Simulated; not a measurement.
**Elastic-constant calculation of KF**

System: KF (Fm-3m, 2 atoms in the cell).
Method: DFT, PBEsol, all-electron LAPW, no spin polarisation.

The structure derives from an entry of the Crystallography Open Database. Figures and captions count atoms from 1; the log counts them from 0 in places.

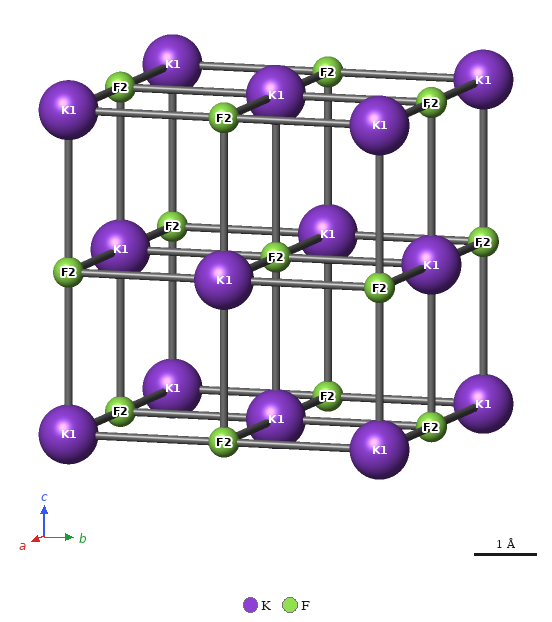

The structure (ball-and-stick view of the cell 4 times as large as that of the calculation, set on its symmetry axes, seen slightly off an axis; atoms are numbered from 1 in the order of the input).

**Input file**
```yaml
crystal:
  lattice:
    - [0.0, 2.65418808645, 2.65418808645]
    - [2.65418808645, 0.0, 2.65418808645]
    - [2.65418808645, 2.65418808645, 0.0]
  atoms:
    - { symbol: K, position: [0.0, 0.0, 0.0] }
    - { symbol: F, position: [0.5, 0.5, 0.5] }
kpoints:
  mp_grid: { grid: [8, 8, 8] }
scf:
  occupations: { method: fixed }
  lower_state_search: light
hamiltonian:
  xc: pbesol
  pseudopotentials: { kind: all_electron, lapw: { basis_error: 0.001 } }
elastic:
  mode: relaxed_ion
  stencil: two_point
  amplitude: 0.003
```

Run on 1 thread of Intel Xeon (Sapphire Rapids), 16 GiB of memory available, shared host.

Run as:
```bash
dft run input.yaml --threads 1 --pin off --max-ram 2560MiB --backend cpu --events-out ev --progress --plain --runs-dir out
```

**The program's output**
```
LAPW: plane waves up to 7.554 Å⁻¹, error target 1.0e-3 eV per atom; small_component_spin mean_spin; F in spheres of 1.272 Å, 7 of its electrons in bands, Dirac shells []; K in spheres of 1.303 Å, 17 of its electrons in bands, Dirac shells [] (how accurate: hamiltonian.pseudopotentials.lapw.basis_error, Limitations)
Engine: dft, x86_64-unknown-linux-gnu
Pseudopotentials: kind: all_electron
Pseudopotential: K, LAPW, valence charge 17, lapw/all_electron/scalar/gaussian/K, Koelling and Harmon's equation, gaussian nucleus
Pseudopotential: F, LAPW, valence charge 7, lapw/all_electron/scalar/gaussian/F, Koelling and Harmon's equation, gaussian nucleus
Functional definition: PBEsol
  exchange = pbesol_x
  correlation = pbesol_c
davidson cushion auto → on  (no smearing: the cushion is to keep the highest requested band from converging to the state above it; pin scf.eigensolver.cushion to override)
Crystal: 2 atoms, lattice volume = 37.396 Å³
Basis set: ecut = 217.42106054142133 eV, 283 PW (Γ), exchange–correlation at level 2
Bands: 16, of which v1, the nominal top of the filled ones, is band 12 counted from 1 (11 counted from 0)
Symmetry: 48 space group operations
Space group: Fm-3m (ITA 225), of the structure as read, at distance tolerance 3.3e-5 Å
k-points: 29 of 512
Non-local potential: K, projectors of the file, none
Non-local potential: F, projectors of the file, none
Initial density: superposition of atomic densities (chi_scale 0.1, normalization cell, long waves kept (reshape's long-wave potential 0.00 eV rms))
Initial wavefunctions: plane waves of lowest kinetic energy (no species holds an atomic orbital)
Functional: x = pbesol(κ = 0.804, μ = 0.12345679012345678), c = pbesol(β = 0.046)
iter 1 solved again at ethr=3.85e-3 eV; its pass at ethr=1.00e-1 eV (dr2=9.25e-1 eV) is discarded
SCF iter   1: F=—  HF=-19077.539045 eV  |F-HF|=—  |Δ(HF+E_count)|=         —  Δρ=3.87e-2  dr2=9.25e-1  ethr=3.85e-3  ⟨swp⟩=2.0  Hψ=2899  notcnv=0
preconditioner: auto → none  [insulator: Δε(μ)=8.554 eV  Ē_g=20.849 eV  n_scr=14 (ndim 8)  ℏωp=24.3 eV  f_vac=0.000  ε∞_Penn≈2.4]
iter 2 solved again at ethr=2.25e-5 eV; its pass at ethr=3.85e-3 eV (dr2=5.40e-3 eV) is discarded
SCF iter   2: F=—  HF=-19076.670387 eV  |F-HF|=—  |Δ(HF+E_count)|=   8.69e-1  Δρ=4.99e-3  dr2=5.39e-3  ethr=2.25e-5  ⟨swp⟩=2.6  Hψ=2748  notcnv=0
SCF iter   3: F=—  HF=-19076.383305 eV  |F-HF|=—  |Δ(HF+E_count)|=   2.87e-1  Δρ=9.52e-3  dr2=5.64e-2  ethr=2.25e-5  ⟨swp⟩=3.8  Hψ=1812  notcnv=0
SCF iter   4: F=—  HF=-19076.380331 eV  |F-HF|=—  |Δ(HF+E_count)|=   2.97e-3  Δρ=9.28e-4  dr2=4.10e-4  ethr=2.25e-5  ⟨swp⟩=4.0  Hψ=1920  notcnv=0
SCF iter   5: F=—  HF=-19076.378722 eV  |F-HF|=—  |Δ(HF+E_count)|=   1.61e-3  Δρ=2.03e-4  dr2=1.70e-5  ethr=1.71e-6  ⟨swp⟩=3.0  Hψ=1737  notcnv=0
SCF iter   6: F=—  HF=-19076.378735 eV  |F-HF|=—  |Δ(HF+E_count)|=   1.34e-5  Δρ=1.16e-4  dr2=8.24e-6  ethr=7.07e-8  ⟨swp⟩=3.9  Hψ=1880  notcnv=0
SCF iter   7: F=—  HF=-19076.378741 eV  |F-HF|=—  |Δ(HF+E_count)|=   6.52e-6  Δρ=2.52e-5  dr2=3.85e-7  ethr=3.43e-8  ⟨swp⟩=3.0  Hψ=1664  notcnv=0
SCF iter   8: F=—  HF=-19076.378741 eV  |F-HF|=—  |Δ(HF+E_count)|=   5.04e-8  Δρ=3.55e-6  dr2=7.66e-9  ethr=1.60e-9  ⟨swp⟩=3.5  Hψ=1713  notcnv=0
SCF iter   9: F=—  HF=-19076.378741 eV  |F-HF|=—  |Δ(HF+E_count)|=   1.66e-9  Δρ=2.09e-7  dr2=2.68e-11  ethr=3.19e-11  ⟨swp⟩=3.7  Hψ=1754  notcnv=0
SCF iter  10: F=-19076.378741 eV  HF=-19076.378741 eV  |F-HF|=7.28e-12  |Δ(HF+E_count)|=  7.28e-12  Δρ=5.65e-9  dr2=2.03e-14  ethr=4.24e-12 (applied; sched 1.00e-12)  ⟨swp⟩=3.0  Hψ=1595  notcnv=0
SCF 1 converged in 10 iterations: F = -19076.378741 eV  dr2 = 2.03e-14
Crystal: 2 atoms, lattice volume = 37.284 Å³
Basis set: ecut = 217.85699267474877 eV, 283 PW (Γ), exchange–correlation at level 2
Symmetry: 16 space group operations
k-points: 59 of 512
Initial density: handed on by an earlier stage of this run
Initial wavefunctions: plane waves of lowest kinetic energy (no species holds an atomic orbital; no wavefunctions were taken with the density)
iter 1 solved again at ethr=6.66e-9 eV; its pass at ethr=1.00e-1 eV (dr2=1.60e-6 eV) is discarded
SCF iter   1: F=—  HF=-19076.378683 eV  |F-HF|=—  |Δ(HF+E_count)|=         —  Δρ=5.99e-5  dr2=1.91e-6  ethr=6.66e-9  ⟨swp⟩=6.6  Hψ=8695  notcnv=0
preconditioner: auto → none  [insulator: Δε(μ)=6.151 eV  Ē_g=19.932 eV  n_scr=14 (ndim 8)  ℏωp=24.3 eV  f_vac=0.234  ε∞_Penn≈2.5]
SCF iter   2: F=—  HF=-19076.378693 eV  |F-HF|=—  |Δ(HF+E_count)|=   9.96e-6  Δρ=2.23e-5  dr2=2.37e-7  ethr=6.66e-9  ⟨swp⟩=3.0  Hψ=3523  notcnv=0
SCF iter   3: F=—  HF=-19076.378693 eV  |F-HF|=—  |Δ(HF+E_count)|=   5.54e-7  Δρ=1.68e-5  dr2=1.38e-7  ethr=9.89e-10  ⟨swp⟩=3.0  Hψ=3468  notcnv=0
iter 4 solved again at ethr=1.56e-11 eV; its pass at ethr=5.75e-10 eV (dr2=3.75e-9 eV) is discarded
SCF iter   4: F=—  HF=-19076.378693 eV  |F-HF|=—  |Δ(HF+E_count)|=   7.86e-8  Δρ=2.97e-6  dr2=3.76e-9  ethr=1.56e-11  ⟨swp⟩=2.0  Hψ=5486  notcnv=0
SCF iter   5: F=—  HF=-19076.378693 eV  |F-HF|=—  |Δ(HF+E_count)|=   6.92e-9  Δρ=3.33e-7  dr2=4.08e-11  ethr=1.56e-11  ⟨swp⟩=3.0  Hψ=3499  notcnv=0
SCF iter   6: F=—  HF=-19076.378693 eV  |F-HF|=—  |Δ(HF+E_count)|=  1.16e-10  Δρ=2.11e-8  dr2=1.67e-13  ethr=4.24e-12 (applied; sched 1.00e-12)  ⟨swp⟩=3.0  Hψ=3232  notcnv=0
SCF iter   7: F=-19076.378693 eV  HF=-19076.378693 eV  |F-HF|=3.64e-12  |Δ(HF+E_count)|=  7.28e-12  Δρ=3.93e-9  dr2=3.78e-15  ethr=4.02e-12 (applied; sched 1.00e-12)  ⟨swp⟩=2.0  Hψ=3127  notcnv=0
SCF 2 converged in 7 iterations: F = -19076.378693 eV  dr2 = 3.78e-15
Crystal: 2 atoms, lattice volume = 37.508 Å³
Basis set: ecut = 216.98730263464358 eV, 283 PW (Γ), exchange–correlation at level 2
iter 1 solved again at ethr=1.19e-8 eV; its pass at ethr=1.00e-1 eV (dr2=2.86e-6 eV) is discarded
SCF iter   1: F=—  HF=-19076.378635 eV  |F-HF|=—  |Δ(HF+E_count)|=         —  Δρ=5.98e-5  dr2=1.94e-6  ethr=1.19e-8  ⟨swp⟩=6.3  Hψ=8515  notcnv=0
preconditioner: auto → none  [insulator: Δε(μ)=6.128 eV  Ē_g=19.914 eV  n_scr=14 (ndim 8)  ℏωp=24.3 eV  f_vac=0.234  ε∞_Penn≈2.5]
SCF iter   2: F=—  HF=-19076.378645 eV  |F-HF|=—  |Δ(HF+E_count)|=   1.01e-5  Δρ=2.24e-5  dr2=2.43e-7  ethr=8.07e-9  ⟨swp⟩=3.0  Hψ=3493  notcnv=0
SCF iter   3: F=—  HF=-19076.378644 eV  |F-HF|=—  |Δ(HF+E_count)|=   6.17e-7  Δρ=1.69e-5  dr2=1.42e-7  ethr=1.01e-9  ⟨swp⟩=3.0  Hψ=3479  notcnv=0
iter 4 solved again at ethr=1.43e-11 eV; its pass at ethr=5.91e-10 eV (dr2=3.44e-9 eV) is discarded
SCF iter   4: F=—  HF=-19076.378644 eV  |F-HF|=—  |Δ(HF+E_count)|=   7.89e-8  Δρ=2.83e-6  dr2=3.45e-9  ethr=1.43e-11  ⟨swp⟩=2.0  Hψ=5486  notcnv=0
SCF iter   5: F=—  HF=-19076.378644 eV  |F-HF|=—  |Δ(HF+E_count)|=   6.27e-9  Δρ=3.35e-7  dr2=4.12e-11  ethr=1.43e-11  ⟨swp⟩=3.0  Hψ=3507  notcnv=0
SCF iter   6: F=—  HF=-19076.378644 eV  |F-HF|=—  |Δ(HF+E_count)|=  5.09e-11  Δρ=2.28e-8  dr2=1.93e-13  ethr=4.25e-12 (applied; sched 1.00e-12)  ⟨swp⟩=3.0  Hψ=3239  notcnv=0
SCF iter   7: F=-19076.378644 eV  HF=-19076.378644 eV  |F-HF|=3.64e-12  |Δ(HF+E_count)|=  2.91e-11  Δρ=3.84e-9  dr2=3.43e-15  ethr=4.02e-12 (applied; sched 1.00e-12)  ⟨swp⟩=2.0  Hψ=3127  notcnv=0
SCF 3 converged in 7 iterations: F = -19076.378644 eV  dr2 = 3.43e-15
Basis set: ecut = 217.4213866736236 eV, 283 PW (Γ), exchange–correlation at level 2
Symmetry: 8 space group operations
k-points: 95 of 512
iter 1 solved again at ethr=2.27e-9 eV; its pass at ethr=1.00e-1 eV (dr2=5.45e-7 eV) is discarded
SCF iter   1: F=—  HF=-19076.378715 eV  |F-HF|=—  |Δ(HF+E_count)|=         —  Δρ=2.72e-5  dr2=2.31e-7  ethr=2.27e-9  ⟨swp⟩=7.1  Hψ=14516  notcnv=0
preconditioner: auto → none  [insulator: Δε(μ)=6.140 eV  Ē_g=19.923 eV  n_scr=14 (ndim 8)  ℏωp=24.3 eV  f_vac=0.234  ε∞_Penn≈2.5]
SCF iter   2: F=—  HF=-19076.378727 eV  |F-HF|=—  |Δ(HF+E_count)|=   1.14e-5  Δρ=1.45e-5  dr2=6.45e-8  ethr=9.64e-10  ⟨swp⟩=3.1  Hψ=5653  notcnv=0
iter 3 solved again at ethr=1.00e-12 eV; its pass at ethr=2.69e-10 eV (dr2=5.00e-11 eV) is discarded
SCF iter   3: F=—  HF=-19076.378727 eV  |F-HF|=—  |Δ(HF+E_count)|=   2.24e-7  Δρ=3.82e-7  dr2=4.99e-11  ethr=3.03e-12 (applied; sched 1.00e-12)  ⟨swp⟩=2.7  Hψ=9593  notcnv=0
SCF iter   4: F=—  HF=-19076.378727 eV  |F-HF|=—  |Δ(HF+E_count)|=  3.57e-10  Δρ=3.23e-7  dr2=4.81e-11  ethr=4.40e-12 (applied; sched 1.00e-12)  ⟨swp⟩=3.0  Hψ=5395  notcnv=0
SCF iter   5: F=—  HF=-19076.378727 eV  |F-HF|=—  |Δ(HF+E_count)|=  3.27e-10  Δρ=6.90e-8  dr2=9.23e-13  ethr=4.09e-12 (applied; sched 1.00e-12)  ⟨swp⟩=2.1  Hψ=5040  notcnv=0
SCF iter   6: F=-19076.378727 eV  HF=-19076.378727 eV  |F-HF|=3.64e-11  |Δ(HF+E_count)|=  6.18e-11  Δρ=2.08e-8  dr2=5.51e-14  ethr=4.02e-12 (applied; sched 1.00e-12)  ⟨swp⟩=2.0  Hψ=5035  notcnv=0
SCF 4 converged in 6 iterations: F = -19076.378727 eV  dr2 = 5.51e-14
iter 1 solved again at ethr=3.72e-9 eV; its pass at ethr=1.00e-1 eV (dr2=8.92e-7 eV) is discarded
SCF iter   1: F=—  HF=-19076.378715 eV  |F-HF|=—  |Δ(HF+E_count)|=         —  Δρ=2.72e-5  dr2=2.31e-7  ethr=3.72e-9  ⟨swp⟩=6.9  Hψ=14213  notcnv=0
SCF iter   2: F=—  HF=-19076.378727 eV  |F-HF|=—  |Δ(HF+E_count)|=   1.14e-5  Δρ=1.45e-5  dr2=6.45e-8  ethr=9.64e-10  ⟨swp⟩=3.1  Hψ=5647  notcnv=0
iter 3 solved again at ethr=1.00e-12 eV; its pass at ethr=2.69e-10 eV (dr2=5.83e-11 eV) is discarded
SCF iter   3: F=—  HF=-19076.378727 eV  |F-HF|=—  |Δ(HF+E_count)|=   2.24e-7  Δρ=4.00e-7  dr2=5.82e-11  ethr=3.03e-12 (applied; sched 1.00e-12)  ⟨swp⟩=2.7  Hψ=9608  notcnv=0
SCF iter   4: F=—  HF=-19076.378727 eV  |F-HF|=—  |Δ(HF+E_count)|=  3.06e-10  Δρ=3.23e-7  dr2=4.63e-11  ethr=4.40e-12 (applied; sched 1.00e-12)  ⟨swp⟩=3.0  Hψ=5401  notcnv=0
SCF iter   5: F=—  HF=-19076.378727 eV  |F-HF|=—  |Δ(HF+E_count)|=  2.98e-10  Δρ=9.78e-8  dr2=3.93e-12  ethr=4.09e-12 (applied; sched 1.00e-12)  ⟨swp⟩=2.0  Hψ=5039  notcnv=0
SCF iter   6: F=—  HF=-19076.378727 eV  |F-HF|=—  |Δ(HF+E_count)|=  6.91e-11  Δρ=2.12e-8  dr2=1.32e-13  ethr=4.02e-12 (applied; sched 1.00e-12)  ⟨swp⟩=2.0  Hψ=5035  notcnv=0
SCF iter   7: F=-19076.378727 eV  HF=-19076.378727 eV  |F-HF|=1.46e-11  |Δ(HF+E_count)|=    0.00e0  Δρ=3.21e-9  dr2=1.73e-15  ethr=4.02e-12 (applied; sched 1.00e-12)  ⟨swp⟩=2.0  Hψ=5035  notcnv=0
SCF 5 converged in 7 iterations: F = -19076.378727 eV  dr2 = 1.73e-15
SCF converged after 10 iterations
Free energy (F): -19076.378741 eV
Harris-Foulkes:  -19076.378741 eV  (|F-HF|=7.28e-12)
Internal energy: -19076.378741 eV  (E = F + TS)
E sigma→0 (E₀):  -19076.378741 eV
Fermi energy:    1.856096 eV
--- Per-component energies (eV) ---
  E_band       = -2410.318408
  E_kinetic    = 19182.926128
  E_xc         = -1164.367112
  E_electrostatic = -37094.937757  (all electrons and nuclei)
  E_smearing   = -0.000000  (= −TS)
  E_closure    = 0.000000  (closes the sum)
  E_atoms      = -19067.881260  (free atoms, spherical and without spin; not in F)
  Σ components = -19076.378741   (vs F -19076.378741, Δ=0.00e0)
  Basis errors (estimates in eV, not in F): energy 3.0e-4 per atom: plane waves 2.8e-4 (1.6e-4 summed), levels above the bands 0.0e0, relativity 1.5e-8, radial functions 1.5e-5, core shells 3.4e-10; eigenvalues (radial functions only) 1.5e-5; not estimated: angular momenta, meshes, grids; target (lapw.basis_error) 1.0e-3; muffin-tin radii F 1.272 Å, K 1.303 Å
--- Forces (eV/Å), atoms counted from 1 ---
  atom   1  K     -0.00000000     0.00000000    -0.00000000
  atom   2  F      0.00000000    -0.00000000     0.00000000
  max |Σ_I F_I| component: 1.64e-31 eV/Å
--- Stress (GPa, compression-positive) ---
       -0.035962       0.000000       0.000000
        0.000000      -0.035962       0.000000
        0.000000       0.000000      -0.035962
  P = ⅓ Tr σ = -0.0360 GPa (-0.360 kbar)
--- Band table (eV; the first three rows and the last of 29) ---
  k-point 0: bands = ["-341.3614", "-268.3868", "-268.3868", "-268.3868", "-24.0437", "-16.6809", "-7.3408", "-7.3408", "-7.3408", "1.8561", "1.8561", "1.8561", "7.9973", "12.5412", "12.5412", "12.5412"]
  k-point 1: bands = ["-341.3614", "-268.3868", "-268.3868", "-268.3868", "-24.0281", "-16.6956", "-7.3845", "-7.3465", "-7.3465", "1.7080", "1.7994", "1.7994", "8.4411", "12.2800", "12.7544", "12.7544"]
  k-point 2: bands = ["-341.3614", "-268.3868", "-268.3868", "-268.3868", "-23.9902", "-16.7316", "-7.4888", "-7.3602", "-7.3602", "1.3953", "1.6656", "1.6656", "9.5397", "11.9259", "13.2823", "13.2823"]
  k-point 28: bands = ["-341.3614", "-268.3868", "-268.3868", "-268.3868", "-23.9092", "-16.7325", "-7.7659", "-7.7659", "-7.4326", "1.4276", "1.6990", "1.6990", "11.5598", "11.5598", "13.1011", "15.3014"]
--- Elastic constants: 2 strain directions × 2 members + reference (group order 48) ---
  dense FFT box of the reference and of every strained cell: 20×20×20
  strains applied: 11, 23; error gains: componentwise 1.00 (the most a stress slope's error grows in a printed constant), spectral 1.73 (1 for all six strains in a standard setting)
  C = ∂σ_k/∂η_j (tension-positive GPa; Voigt order 11 22 33 23 13 12):
        69.434     14.745     14.745      0.000     -0.000      0.000
        14.745     69.434     14.745      0.000      0.000      0.000
        14.745     14.745     69.434     -0.000      0.000      0.000
        -0.000      0.000      0.000     13.702     -0.000     -0.000
         0.000     -0.000     -0.000      0.000     13.702      0.000
        -0.000      0.000      0.000      0.000     -0.000     13.702
  reference stress σ⁰ (GPa):      0.036      0.036      0.036     -0.000      0.000     -0.000
  no Pulay correction (none for the plane-wave cutoff is built on LAPW): the batch's stresses and constants are at fixed plane waves
  C* (energy form; C + prestress term) asymmetry max|C*_kj − C*_jk| = 5.329e-15 GPa — a small one proves nothing (zero by symmetry where the batch's group is 432, −43m or m−3m); a large one is finite-difference/SCF noise where every solve meets its electron count
  moduli (Voigt/Reuss/Hill, GPa): K = 32.97/32.97/32.97   G = 19.16/17.12/18.14   E = 45.98   ν = 0.268
  mechanically stable: yes (min eigenvalue of sym C = 13.70 GPa)
  where every solve meets its electron count the energy-path curvature estimates C_jj along a normal strain and C_jj − ¼(σ⁰_aa + σ⁰_bb) along a shear (ab), closely only under elastic.basis: deformed
  strain η (Voigt 11):  stress-route row diagonal C_11 = 69.43 GPa, energy-path curvature d²(F+E_count)/dδ²/Ω₀ = 69.42 GPa
         δ    σ_11 (GPa)             F (eV)   n_scf  n_hpsi   n_pw
    -3.000e-3      -0.1768      -19076.3786927       7   31612    290   relax 0 steps, max|allowed force component| 2.47e-32 eV/Å
     3.000e-3       0.2398      -19076.3786444       7   31430    290   relax 0 steps, max|allowed force component| 7.40e-31 eV/Å
  strain η (Voigt 23):  stress-route row diagonal C_44 = 13.70 GPa, energy-path curvature d²(F+E_count)/dδ²/Ω₀ = 13.68 GPa
         δ    σ_23 (GPa)             F (eV)   n_scf  n_hpsi   n_pw
    -3.000e-3      -0.0411      -19076.3787271       6   46176    290   relax 0 steps, max|allowed force component| 2.66e-30 eV/Å
     3.000e-3       0.0411      -19076.3787271       7   50922    290   relax 0 steps, max|allowed force component| 3.55e-30 eV/Å
```

**File elastic.tsv**
```
# convention: tension-positive GPa; Voigt order 11 22 33 23 13 12; engineering shear strains; stresses and constants hold the Pulay correction, whose part of sigma0, of c and of each member's stress the lines and columns named pulay_correction_..._gpa give (of
# sigma0_gpa = 3.5962158390e-2 3.5962158390e-2 3.5962158390e-2 -2.3161111831e-17 0.0000000000e0 -3.0109445380e-16
# pulay_correction_withheld = augmented_plane_waves
# c_energy_asymmetry_gpa = 5.3290705182e-15
# group_order = 48
# error_gain_componentwise = 1.0000000000e0	error_gain_spectral = 1.7320508076e0
# k_voigt_gpa = 3.2974879783e1	k_reuss_gpa = 3.2974879783e1	k_hill_gpa = 3.2974879783e1
# g_voigt_gpa = 1.9158956239e1	g_reuss_gpa = 1.7118251315e1	g_hill_gpa = 1.8138603777e1
# youngs_gpa = 4.5984242081e1	poisson = 2.6757943024e-1
# min_eigenvalue_gpa = 1.3702114787e1	stable = true
# k	c_k1_gpa	c_k2_gpa	c_k3_gpa	c_k4_gpa	c_k5_gpa	c_k6_gpa	c_energy_k1_gpa	c_energy_k2_gpa	c_energy_k3_gpa	c_energy_k4_gpa	c_energy_k5_gpa	c_energy_k6_gpa	pulay_correction_c_k1_gpa	pulay_correction_c_k2_gpa	pulay_correction_c_k3_gpa	pulay_correction_c_k4_gpa	pu
```

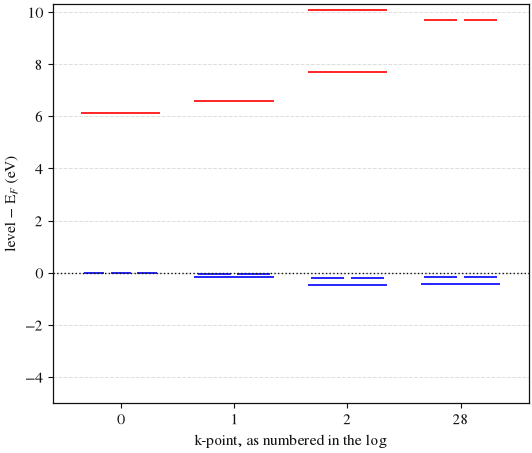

Kohn–Sham levels near the Fermi level (dotted) at the few k-points that the log prints; levels within 0.02 eV of each other stand side by side. Among these points the highest filled and lowest empty levels are 6.14 eV apart, which is the gap on the mesh.

**Results in brief**

| quantity | value |
| --- | --- |
| outcome | converged |
| space group (tolerance 0.01 Å) | Fm-3m (225) |
| electrons in bands (core shells apart) | 24 |
| free energy | −19076.3787 eV |
| Fermi energy | 1.856 eV |
| gap on the k-point mesh | 6.14 eV |
| pressure | −0.04 GPa |
| largest force (length of the vector) | under 0.001 eV/Å |
| wall time | 25 s |
| peak memory | 0.4 GiB |

Settings chosen away from the usual ones: scf.lower_state_search = "light".
